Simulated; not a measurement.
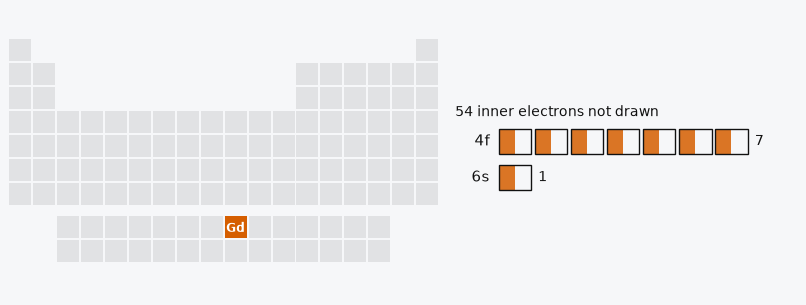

*Left, the place of gadolinium in the periodic table; right, the outer shells as the input fills them: a box for each of the 2l + 1 orbitals, shaded by the share of the shell that is filled, with the electron count at the right.*

# Atomic calculation for Gd²⁺

The Gd²⁺ ion in the configuration [Xe] 4f7 6s1 (high spin). Computed at this level: scalar-relativistic Kohn-Sham, PBE, spin-polarised, spherical densities, finite nucleus (the in-house radial solver).

**The input**
```
Z 64
configuration [Xe] 4f7 6s1
relativity scalar-relativistic
functional pbe,pbe
spin polarised
nucleus finite rms 5.1569 fm
c 137.035999084
```

Energies in input and log are in hartree, lengths in bohr (the nuclear radius in fm).

**The program's output**
```
1s      1   1.0000       -1841.53421142
2s      1   1.0000        -304.54825213
2p      1   3.0000        -271.10234571
3s      1   1.0000         -67.99820281
3p      1   3.0000         -57.63396593
3d      1   5.0000         -43.93624495
4s      1   1.0000         -14.24931757
4p      1   3.0000         -10.83317268
4d      1   5.0000          -6.10577389
4f      1   7.0000          -0.99105358
5s      1   1.0000          -2.47342838
5p      1   3.0000          -1.62887016
6s      1   1.0000          -0.61337262
1s      2   1.0000       -1841.53368468
2s      2   1.0000        -304.54616895
2p      2   3.0000        -271.10081876
3s      2   1.0000         -67.90135580
3p      2   3.0000         -57.53756641
3d      2   5.0000         -43.86234434
4s      2   1.0000         -14.02281945
4p      2   3.0000         -10.60814226
4d      2   5.0000          -5.88274621
4f      2   0.0000          -0.79115466
5s      2   1.0000          -2.35423902
5p      2   3.0000          -1.53766580
6s      2   0.0000          -0.55989981
Etot -11269.91425581903
Ekin 12099.822983373822
Encl -27453.894388899025
Eh 4332.63547076028
Exc -248.4783210541077
err 7.708966354136174e-09
it 16
```

**Orbitals**

```csv
orbital,occupation,energy (eV),⟨r⟩ (bohr),outer maximum (bohr)
1s up,1,−50110.7,0.02191,0.0139
1s down,1,−50110.7,0.02191,0.0139
2s up,1,−8287.2,0.09329,0.0790
2s down,1,−8287.1,0.09328,0.0790
2p up,3,−7377.1,0.08237,0.0639
2p down,3,−7377.0,0.08237,0.0639
3s up,1,−1850.3,0.2445,0.224
3s down,1,−1847.7,0.2443,0.224
3p up,3,−1568.3,0.2431,0.220
3p down,3,−1565.7,0.2428,0.220
3d up,5,−1195.6,0.2213,0.180
3d down,5,−1193.6,0.2210,0.180
4s up,1,−387.744,0.5530,0.516
4s down,1,−381.580,0.5530,0.516
4p up,3,−294.786,0.5854,0.538
4p down,3,−288.662,0.5854,0.538
4d up,5,−166.147,0.6360,0.559
4d down,5,−160.078,0.6371,0.559
5s up,1,−67.305,1.319,1.19
5s down,1,−64.062,1.340,1.20
5p up,3,−44.324,1.529,1.34
5p down,3,−41.842,1.558,1.36
4f up,7,−26.968,0.8447,0.567
4f down,0,−21.528,0.8865,0.569
6s up,1,−16.691,3.293,2.99
6s down,0,−15.236,3.291,3.02
```

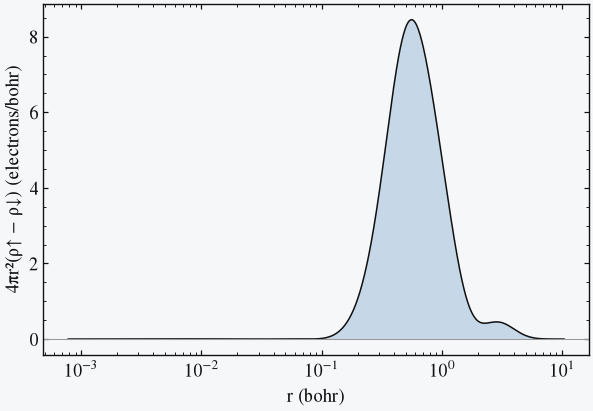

*The radial spin density.*

The curve integrates to 8 unpaired electrons, held by 4f (+7) and 6s (+1). Its largest value, 8.45 electrons/bohr, lies near r = 0.56 bohr. Regions of the opposite sign are negligible.

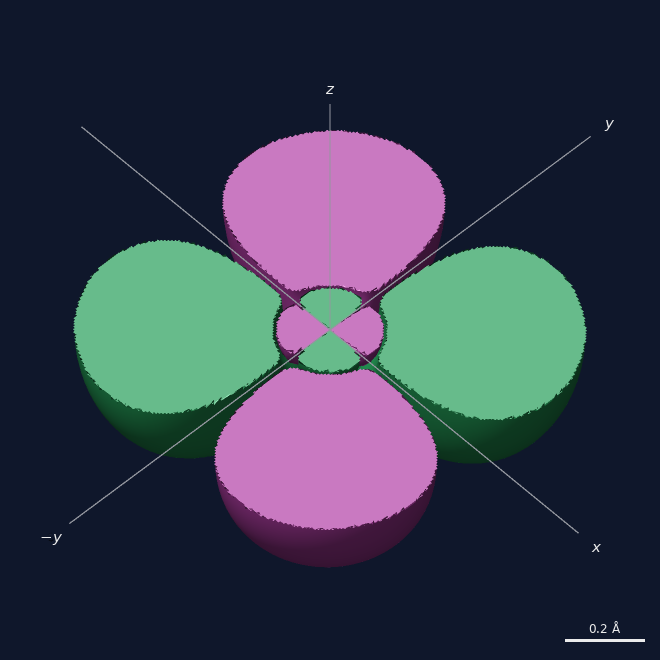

*The 4d(xy) orbital of down spin. The radial function comes from the spherical calculation and is multiplied by a real spherical harmonic; the overall sign is chosen so that the largest lobe of P(r) is positive; at the scalar-relativistic level it is the large component. The surface of constant |ψ| that holds about 95 % of the electron is drawn, green where ψ is positive and pink where it is negative, with the half in front of the xy plane cut away and the cut face painted.*

It has the nodal planes xz and yz and 1 radial node, at r = 0.267 bohr. The outermost maximum of P² lies at 0.559 bohr, ⟨r⟩ = 0.637 bohr, 90 % of the charge lies within 0.957 bohr, and the eigenvalue is −160.1 eV, with 5 electrons in the shell for this spin.

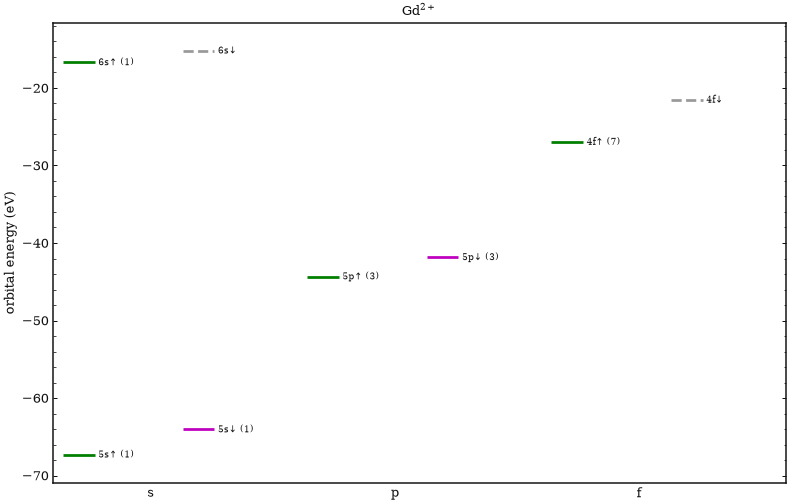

*The outer levels are drawn by angular momentum (occupations in brackets, up spins at the left of each column and down spins at the right, empty levels dashed).*

The highest occupied level is 6s up at −16.7 eV. From the top down the occupied levels run 6s up (−16.7 eV), 4f up (−27.0 eV), 5p down (−41.8 eV), 5p up (−44.3 eV), 5s down (−64.1 eV), 5s up (−67.3 eV). The lowest empty level drawn is 4f down at −21.5 eV. The largest exchange splitting (down less up) among the shells drawn in both spins is that of 4f, 5.44 eV. The order isn't aufbau: the empty 4f down level lies under the highest occupied one.

**Results in brief**

```
                       quantity                      value
                        outcome                  converged
                   total energy        −11269.9143 hartree
                 kinetic energy         12099.8230 hartree
        electron–nucleus energy        −27453.8944 hartree
                 Hartree energy          4332.6355 hartree
    exchange–correlation energy        −248.478321 hartree
radius at density 0.001 e/bohr³                  4.22 bohr
                 SCF iterations                         16
                       hardware  1 CPU thread, shared host
```

Run time: the run behind this took 0.21 s (wall time) on one thread (processor not recorded).
